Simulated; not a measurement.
## Geometry relaxation, with input and output: Gd2CBr (part 1 of 3)

Gd2CBr (8 atoms in the cell), computed with DFT PBEsol, scalar-relativistic, plane waves, PAW, spin-polarised.

The structure derives from a Materials Project entry. Figures and captions count atoms from 1; the log counts them from 0 in places.

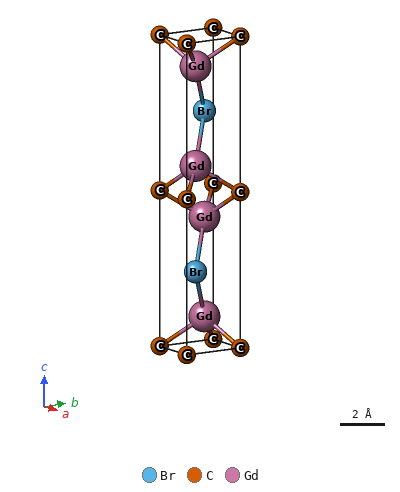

Figure 1. The starting structure (ball-and-stick view of the cell of the calculation, seen slightly off an axis). An atom can appear more than once, as a periodic image.

## Input file
```yaml
crystal:
  lattice:
    - [3.7482729, 0.0, 0.0]
    - [-1.87413645, 3.24609955, 0.0]
    - [0.0, 0.0, 14.31957153]
  atoms:
    - { symbol: Br, position: [0.3333333333, 0.6666666667, 0.75] }
    - { symbol: Br, position: [0.6666666667, 0.3333333333, 0.25] }
    - { symbol: C, position: [0.0, 0.0, 0.0], spin: -0.12 }
    - { symbol: C, position: [0.0, 0.0, 0.5], spin: -0.12 }
    - { symbol: Gd, position: [0.3333333333, 0.6666666667, 0.09007068], spin: 7.63 }
    - { symbol: Gd, position: [0.6666666667, 0.3333333333, 0.59007068], spin: 7.63 }
    - { symbol: Gd, position: [0.6666666667, 0.3333333333, 0.90992932], spin: 7.63 }
    - { symbol: Gd, position: [0.3333333333, 0.6666666667, 0.40992932], spin: 7.63 }
basis:
  ecutwfc: 420
kpoints:
  mp_grid: { grid: [9, 9, 2] }
hamiltonian:
  xc: pbesol
scf:
  occupations: { method: gaussian, width: 0.05 }
  lower_state_search: "off"
output:
  forces: true
  stress: true
  eigenvalues: true
  populations: true
  hubbard: { sites: [{ species: Gd, l: f }] }
  write_density: true
  write_potential: true
  elf: true
  volumetric_format: npy
magnetization:
  spin_polarized: true
relax:
  adjacent_minimum: "off"
  f_tol: 0.005
  max_steps: 80
  cell: { stress_tol: 0.05 }
```

Hardware: 8 threads of Arm Neoverse V2, 24 GiB of memory available, shared host.

Command:
```bash
dft run input.yaml --threads 8 --pin off --max-ram 14336MiB --backend cpu --events-out ev --progress --plain --runs-dir out
```

## The program's output
```
Gd: projections on atomic orbitals take those of the free atom [Kr 4d10] 4f7 5s2 5p6 5d1 6s2, of charge +0.00 (hamiltonian.pseudopotentials.projection_atoms); the dataset's partial waves leave at most 2.5e-4 of an orbital's norm unspanned inside its sphere
Engine: dft, aarch64-unknown-linux-gnu
Pseudopotentials: kind: paw
Pseudopotential: Br, paw, valence charge 7, recommended cutoff 420 eV (normal), Br.paw
Pseudopotential: C, paw, valence charge 4, recommended cutoff 420 eV (normal), C.paw
Pseudopotential: Gd, paw, valence charge 18, recommended cutoff 420 eV (normal), Gd.paw
Functional definition: PBEsol
  exchange = pbesol_x
  correlation = pbesol_c
Crystal: 8 atoms, lattice volume = 174.230 Å³
Basis set: ecut = 420 eV, 3407 PW (Γ), exchange–correlation on 54×54×192 points (8 copies of the dense FFT grid, shifted against one another)
Bands: 75, of which v1, the nominal top of the filled ones, is band 47 counted from 1 (46 counted from 0)
Symmetry: 24 space group operations
Space group: P63/mmc (ITA 194), of the structure as read, at distance tolerance 5.6e-5 Å
Magnetic group: BNS 194.263 (UNI 1493), of the structure as read, at distance tolerance 5.6e-5 Å
k-points: 24 of 162
Non-local potential: Br, projectors of the file, l = 0: 2, l = 1: 2, l = 2: 2
Non-local potential: C, projectors of the file, l = 0: 2, l = 1: 2, l = 2: 1
Non-local potential: Gd, projectors of the file, l = 0: 3, l = 1: 2, l = 2: 2, l = 3: 3
PAW form: soft (Blöchl's): semilocal exchange-correlation on the pseudo side does not see the compensation charge
PAW frozen core: Br, regenerated for the run's functional, and the local potential with it (the file was generated under x = pbe(κ = 0.804, μ = 0.2195149727645171), c = pbe(β = 0.06672455060314922))
PAW frozen core: C, regenerated for the run's functional, and the local potential with it (the file was generated under x = pbe(κ = 0.804, μ = 0.2195149727645171), c = pbe(β = 0.06672455060314922))
PAW frozen core: Gd, regenerated for the run's functional, and the local potential with it (the file was generated under x = pbe(κ = 0.804, μ = 0.2195149727645171), c = pbe(β = 0.06672455060314922))
PAW one-centre angular grid: Br, 110 points (default); XC on 64 Gauss nodes
PAW one-centre angular grid: C, 110 points (default); XC on 64 Gauss nodes
PAW one-centre angular grid: Gd, 590 points (default); XC on 64 Gauss nodes
Initial density: superposition of atomic densities (chi_scale 0.1, normalization cell, long waves kept (reshape's long-wave potential 0.19 eV rms))
Starting moments: Σ|m| = 30.76 μB on 6 of 8 sites
Initial wavefunctions: pseudopotential atomic-orbital guess
Functional: x = pbesol(κ = 0.804, μ = 0.12345679012345678), c = pbesol(β = 0.046)
SCF iter   1: F=—  HF=-42904.134938 eV  |F-HF|=—  |Δ(HF+E_count)|=         —  Δρ=2.05e-1 (↑2.05e-1 ↓1.32e-1)  dr2=3.95e2  dr2_m=2.44e1  M=23.791 μB ∫|m|=24.329 μB  β_m=0.12  ethr=3.10e-3  ⟨swp⟩=7.1  Hψ=14689  notcnv=0  defer=11
Mixer restart at iter 1: flushing history
preconditioner: auto → Kerker (q_TF=auto, 2.462 Å⁻¹)  [metal: Δε(μ)=0.003 eV  Ē_g=10.967 eV  σ=0.050 eV  W_gap=0.04  n_scr=52 (ndim 8)  ℏωp=26.1 eV  f_vac=0.000  D(μ)=43.98/eV (n_scr^D=876)]
spin=Collinear: Kerker preconditioning applied to the charge; magnetization (m = ρ↑ − ρ↓) channel mixes plain (no charge-response kernel on spin).
SCF iter   2: F=—  HF=-42895.325322 eV  |F-HF|=—  |Δ(HF+E_count)|=    8.81e0  Δρ=2.20e-1 (↑1.64e-1 ↓2.20e-1)  dr2=1.26e2  dr2_m=5.48e1  M=29.111 μB ∫|m|=29.747 μB  β_m=0.10  ethr=3.10e-3  ⟨swp⟩=3.8  Hψ=8266  notcnv=0  defer=470
Mixer restart at iter 2: flushing history
SCF iter   3: F=—  HF=-42893.026407 eV  |F-HF|=—  |Δ(HF+E_count)|=    2.30e0  Δρ=1.95e-1 (↑1.54e-1 ↓1.95e-1)  dr2=1.00e2  dr2_m=4.54e1  M=28.821 μB ∫|m|=29.444 μB  β_m=0.19  ethr=3.10e-3  ⟨swp⟩=3.1  Hψ=6410  notcnv=0  defer=405
Mixer restart at iter 3: flushing history
SCF iter   4: F=—  HF=-42890.543463 eV  |F-HF|=—  |Δ(HF+E_count)|=    2.48e0  Δρ=1.61e-1 (↑1.32e-1 ↓1.61e-1)  dr2=5.48e1  dr2_m=3.27e1  M=28.883 μB ∫|m|=29.469 μB  β_m=0.30  ethr=3.10e-3  ⟨swp⟩=3.0  Hψ=6559  notcnv=0  defer=404
SCF iter   5: F=—  HF=-42887.125725 eV  |F-HF|=—  |Δ(HF+E_count)|=    3.42e0  Δρ=1.08e-1 (↑1.08e-1 ↓9.81e-2)  dr2=1.26e1  dr2_m=1.66e1  M=28.116 μB ∫|m|=28.752 μB  β_m=1.00  ethr=3.10e-3  ⟨swp⟩=4.1  Hψ=8101  notcnv=0  defer=394
SCF iter   6: F=—  HF=-42884.758739 eV  |F-HF|=—  |Δ(HF+E_count)|=    2.37e0  Δρ=2.49e-2 (↑2.03e-2 ↓2.49e-2)  dr2=7.65e0  dr2_m=5.15e-1  M=28.174 μB ∫|m|=28.696 μB  β_m=0.30  ethr=3.10e-3  ⟨swp⟩=3.1  Hψ=8167  notcnv=0  defer=414
SCF iter   7: F=—  HF=-42885.004943 eV  |F-HF|=—  |Δ(HF+E_count)|=   2.46e-1  Δρ=2.33e-2 (↑2.33e-2 ↓2.24e-2)  dr2=1.76e0  dr2_m=5.77e-1  M=28.635 μB ∫|m|=29.092 μB  β_m=0.30  ethr=3.10e-3  ⟨swp⟩=4.7  Hψ=7381  notcnv=0  defer=416
SCF iter   8: F=—  HF=-42885.500382 eV  |F-HF|=—  |Δ(HF+E_count)|=   4.95e-1  Δρ=1.87e-2 (↑1.87e-2 ↓1.14e-2)  dr2=4.68e-1  dr2_m=3.17e-1  M=28.537 μB ∫|m|=28.988 μB  β_m=0.30  ethr=1.87e-3  ⟨swp⟩=3.9  Hψ=6754  notcnv=0  defer=405
SCF iter   9: F=—  HF=-42885.858897 eV  |F-HF|=—  |Δ(HF+E_count)|=   3.59e-1  Δρ=1.41e-2 (↑1.41e-2 ↓1.15e-2)  dr2=1.83e-1  dr2_m=2.35e-1  M=28.750 μB ∫|m|=29.197 μB  β_m=0.30  ethr=4.98e-4  ⟨swp⟩=3.5  Hψ=5245  notcnv=0  defer=405
Mixer restart at iter 9: flushing history
spin-set hold released at iteration 9 (site moments contracting): the magnetisation degrees of freedom join the quasi-Newton model from the next iteration; the mixer history was flushed
SCF iter  10: F=—  HF=-42886.061437 eV  |F-HF|=—  |Δ(HF+E_count)|=   2.03e-1  Δρ=9.93e-3 (↑9.93e-3 ↓8.79e-3)  dr2=1.25e-1  dr2_m=1.26e-1  M=28.817 μB ∫|m|=29.269 μB  β_m=0.65  ethr=1.94e-4  ⟨swp⟩=2.4  Hψ=4721  notcnv=0  defer=401
SCF iter  11: F=—  HF=-42886.264749 eV  |F-HF|=—  |Δ(HF+E_count)|=   2.03e-1  Δρ=1.26e-3 (↑1.15e-3 ↓1.26e-3)  dr2=4.02e-2  dr2_m=1.52e-4  M=28.961 μB ∫|m|=29.428 μB  β_m=0.67  ethr=1.33e-4  ⟨swp⟩=3.0  Hψ=6563  notcnv=0  defer=401
SCF iter  12: F=—  HF=-42886.260760 eV  |F-HF|=—  |Δ(HF+E_count)|=   3.99e-3  Δρ=1.13e-3 (↑1.13e-3 ↓9.81e-4)  dr2=2.59e-2  dr2_m=1.92e-4  M=29.016 μB ∫|m|=29.497 μB  β_m=0.74  ethr=4.28e-5  ⟨swp⟩=2.5  Hψ=5908  notcnv=0  defer=404
SCF iter  13: F=—  HF=-42886.258217 eV  |F-HF|=—  |Δ(HF+E_count)|=   2.54e-3  Δρ=8.01e-4 (↑8.01e-4 ↓6.79e-4)  dr2=1.36e-2  dr2_m=4.37e-5  M=29.029 μB ∫|m|=29.513 μB  β_m=0.76  ethr=2.75e-5  ⟨swp⟩=2.2  Hψ=5209  notcnv=0  defer=404
SCF iter  14: F=—  HF=-42886.255519 eV  |F-HF|=—  |Δ(HF+E_count)|=   2.70e-3  Δρ=2.84e-4 (↑2.84e-4 ↓2.35e-4)  dr2=2.74e-3  dr2_m=2.83e-5  M=29.079 μB ∫|m|=29.578 μB  β_m=0.78  ethr=1.44e-5  ⟨swp⟩=2.1  Hψ=4807  notcnv=0  defer=404
SCF iter  15: F=—  HF=-42886.254909 eV  |F-HF|=—  |Δ(HF+E_count)|=   6.10e-4  Δρ=8.03e-5 (↑8.03e-5 ↓7.95e-5)  dr2=1.72e-4  dr2_m=1.48e-6  M=29.105 μB ∫|m|=29.614 μB  β_m=0.89  ethr=2.92e-6  ⟨swp⟩=2.2  Hψ=4669  notcnv=0  defer=404
SCF iter  16: F=—  HF=-42886.254870 eV  |F-HF|=—  |Δ(HF+E_count)|=   3.92e-5  Δρ=2.61e-5 (↑2.31e-5 ↓2.61e-5)  dr2=1.08e-5  dr2_m=1.49e-7  M=29.108 μB ∫|m|=29.619 μB  β_m=0.95  ethr=1.83e-7  ⟨swp⟩=2.5  Hψ=5230  notcnv=0  defer=402
SCF iter  17: F=—  HF=-42886.254874 eV  |F-HF|=—  |Δ(HF+E_count)|=   3.78e-6  Δρ=8.43e-6 (↑5.56e-6 ↓8.43e-6)  dr2=3.63e-7  dr2_m=2.45e-8  M=29.108 μB ∫|m|=29.619 μB  β_m=0.97  ethr=1.15e-8  ⟨swp⟩=2.2  Hψ=4829  notcnv=0  defer=402
iter 18 did not close the SCF: its close was put off until two iterations running show no level that it waits for move by more than its bar (scf_convergence_deferred on its scf_iter line)
SCF iter  18: F=-42886.254874 eV  HF=-42886.254874 eV  |F-HF|=1.28e-8  |Δ(HF+E_count)|=   1.12e-7  Δρ=3.26e-6 (↑2.44e-6 ↓3.26e-6)  dr2=6.08e-8  dr2_m=2.65e-9  M=29.108 μB ∫|m|=29.619 μB  β_m=0.99  ethr=1.06e-10  ⟨swp⟩=20.8  Hψ=33357  notcnv=0
iter 19 did not close the SCF: its close was put off until two iterations running show no level that it waits for move by more than its bar (scf_convergence_deferred on its scf_iter line)
SCF iter  19: F=-42886.254874 eV  HF=-42886.254874 eV  |F-HF|=5.89e-10  |Δ(HF+E_count)|=  6.04e-10  Δρ=8.23e-7 (↑8.23e-7 ↓6.94e-7)  dr2=3.06e-9  dr2_m=2.66e-10  M=29.108 μB ∫|m|=29.619 μB  β_m=0.99  ethr=6.46e-11  ⟨swp⟩=6.5  Hψ=20065  notcnv=0
SCF iter  20: F=-42886.254874 eV  HF=-42886.254874 eV  |F-HF|=3.64e-11  |Δ(HF+E_count)|=  9.24e-10  Δρ=2.57e-7 (↑1.92e-7 ↓2.57e-7)  dr2=2.42e-10  dr2_m=1.49e-11  M=29.108 μB ∫|m|=29.619 μB  ethr=3.26e-12  ⟨swp⟩=5.5  Hψ=18159  notcnv=0
SCF 1 converged in 20 iterations: F = -42886.254874 eV  dr2 = 2.42e-10
  greatest PAW one-centre occupation: 0.999 electrons in one spin orbital (limit 2), on the Gd atom at site 7 (counted from 0), in its partial waves of l = 0
relax step   1: F+E_penalty+E_count = -42886.25487406 eV  Δ(F+E_penalty+E_count) = +0.000e0 eV  max|allowed force component| = 4.164e-2 eV/Å  Δτ_max = 0.0000 Å  P = -3.948 GPa  Ω = 174.230 Å³  (20 SCF iters, dr2 threshold 1.00e-7 eV, accepted)
Crystal: 8 atoms, lattice volume = 156.952 Å³
Basis set: ecut = 420 eV, 3023 PW (Γ), exchange–correlation on 54×54×192 points (8 copies of the dense FFT grid, shifted against one another)
Initial density: handed on by an earlier stage of this run
Starting moments: Σ|m| = 30.76 μB on 6 of 8 sites; this step starts from the density that it was given
Initial wavefunctions: those handed on with the density
iter 1 solved again at ethr=1.70e-3 eV; its pass at ethr=3.10e-3 eV (dr2=1.60e0 eV) is discarded
SCF iter   1: F=—  HF=-42886.417765 eV  |F-HF|=—  |Δ(HF+E_count)|=         —  Δρ=2.30e-2 (↑1.46e-2 ↓2.30e-2)  dr2=1.62e0  dr2_m=3.97e-1  M=29.102 μB ∫|m|=29.666 μB  β_m=0.30  ethr=1.70e-3  ⟨swp⟩=1.7  Hψ=18079  notcnv=0
preconditioner: auto → Kerker (q_TF=auto, 2.505 Å⁻¹)  [metal: Δε(μ)=0.009 eV  Ē_g=11.847 eV  σ=0.050 eV  W_gap=0.10  n_scr=52 (ndim 8)  ℏωp=27.5 eV  f_vac=0.000  D(μ)=4.04/eV (n_scr^D=26)]
spin=Collinear: Kerker preconditioning applied to the charge; magnetization (m = ρ↑ − ρ↓) channel mixes plain (no charge-response kernel on spin).
SCF iter   2: F=—  HF=-42886.323805 eV  |F-HF|=—  |Δ(HF+E_count)|=   9.40e-2  Δρ=1.49e-2 (↑1.13e-2 ↓1.49e-2)  dr2=7.66e-1  dr2_m=2.14e-1  M=29.035 μB ∫|m|=29.579 μB  β_m=0.53  ethr=1.70e-3  ⟨swp⟩=2.1  Hψ=5009  notcnv=0
SCF iter   3: F=—  HF=-42886.303576 eV  |F-HF|=—  |Δ(HF+E_count)|=   2.02e-2  Δρ=4.60e-3 (↑2.47e-3 ↓4.60e-3)  dr2=2.03e-1  dr2_m=1.10e-2  M=28.892 μB ∫|m|=29.420 μB  β_m=0.52  ethr=8.15e-4  ⟨swp⟩=2.7  Hψ=5405  notcnv=0  defer=360
SCF iter   4: F=—  HF=-42886.279569 eV  |F-HF|=—  |Δ(HF+E_count)|=   2.40e-2  Δρ=2.03e-3 (↑1.45e-3 ↓2.03e-3)  dr2=1.03e-1  dr2_m=6.14e-4  M=28.801 μB ∫|m|=29.305 μB  β_m=0.66  ethr=2.16e-4  ⟨swp⟩=2.4  Hψ=5376  notcnv=0  defer=386
SCF iter   5: F=—  HF=-42886.256064 eV  |F-HF|=—  |Δ(HF+E_count)|=   2.35e-2  Δρ=1.07e-3 (↑1.06e-3 ↓1.07e-3)  dr2=2.25e-2  dr2_m=8.70e-4  M=28.734 μB ∫|m|=29.212 μB  β_m=0.83  ethr=1.09e-4  ⟨swp⟩=3.0  Hψ=5383  notcnv=0  defer=391
SCF iter   6: F=—  HF=-42886.250828 eV  |F-HF|=—  |Δ(HF+E_count)|=   5.24e-3  Δρ=3.32e-4 (↑3.11e-4 ↓3.32e-4)  dr2=8.51e-4  dr2_m=8.17e-5  M=28.716 μB ∫|m|=29.174 μB  β_m=0.92  ethr=2.39e-5  ⟨swp⟩=2.2  Hψ=5753  notcnv=0  defer=396
SCF iter   7: F=—  HF=-42886.250798 eV  |F-HF|=—  |Δ(HF+E_count)|=   3.02e-5  Δρ=1.48e-4 (↑1.19e-4 ↓1.48e-4)  dr2=1.05e-4  dr2_m=7.60e-6  M=28.730 μB ∫|m|=29.192 μB  β_m=0.96  ethr=9.06e-7  ⟨swp⟩=2.0  Hψ=6207  notcnv=0  defer=396
SCF iter   8: F=—  HF=-42886.250804 eV  |F-HF|=—  |Δ(HF+E_count)|=   5.79e-6  Δρ=4.15e-5 (↑4.15e-5 ↓4.02e-5)  dr2=9.91e-6  dr2_m=1.06e-6  M=28.734 μB ∫|m|=29.199 μB  β_m=0.98  ethr=1.11e-7  ⟨swp⟩=2.0  Hψ=5133  notcnv=0  defer=396
SCF iter   9: F=—  HF=-42886.250808 eV  |F-HF|=—  |Δ(HF+E_count)|=   4.13e-6  Δρ=1.35e-5 (↑1.35e-5 ↓1.27e-5)  dr2=9.46e-7  dr2_m=1.29e-7  M=28.737 μB ∫|m|=29.203 μB  β_m=0.99  ethr=1.05e-8  ⟨swp⟩=2.0  Hψ=5459  notcnv=0  defer=396
SCF iter  10: F=-42886.250808 eV  HF=-42886.250808 eV  |F-HF|=9.04e-9  |Δ(HF+E_count)|=   4.39e-7  Δρ=4.81e-6 (↑2.02e-6 ↓4.81e-6)  dr2=4.86e-8  dr2_m=6.95e-9  M=28.738 μB ∫|m|=29.205 μB  ethr=8.51e-10  ⟨swp⟩=19.3  Hψ=31254  notcnv=0
SCF 2 converged in 10 iterations: F = -42886.250808 eV  dr2 = 4.86e-8
[... from here on the iterations of each SCF are left out, up to the last one ...]
  Residual-converged pass: ⟨swp⟩=1.0  Hψ=3792  notcnv=0  max |occ|·‖R‖ = 7.1e-9 eV (tolerance 1.0e-8 eV)  dr2=4.86e-8  dr2_m=6.95e-9  dr2_onsite=1.27e-7  max |Δocc| = 2.6e-11
relax step   2: F+E_penalty+E_count = -42886.25080838 eV  Δ(F+E_penalty+E_count) = +4.066e-3 eV  max|allowed force component| = 7.288e-1 eV/Å  Δτ_max = 0.0070 Å  P = +5.224 GPa  Ω = 156.952 Å³  energy of the carried Pulay correction = +9.501e-3 eV  (10 SCF iters, dr2 threshold 8.00e-7 eV, rejected (line search))
```

The PBEsol cell relaxation behind this (8 atoms in its input) needed 60 s of wall time on 8 threads of Arm Neoverse V2. The machine was shared with other jobs. The program was a development build.
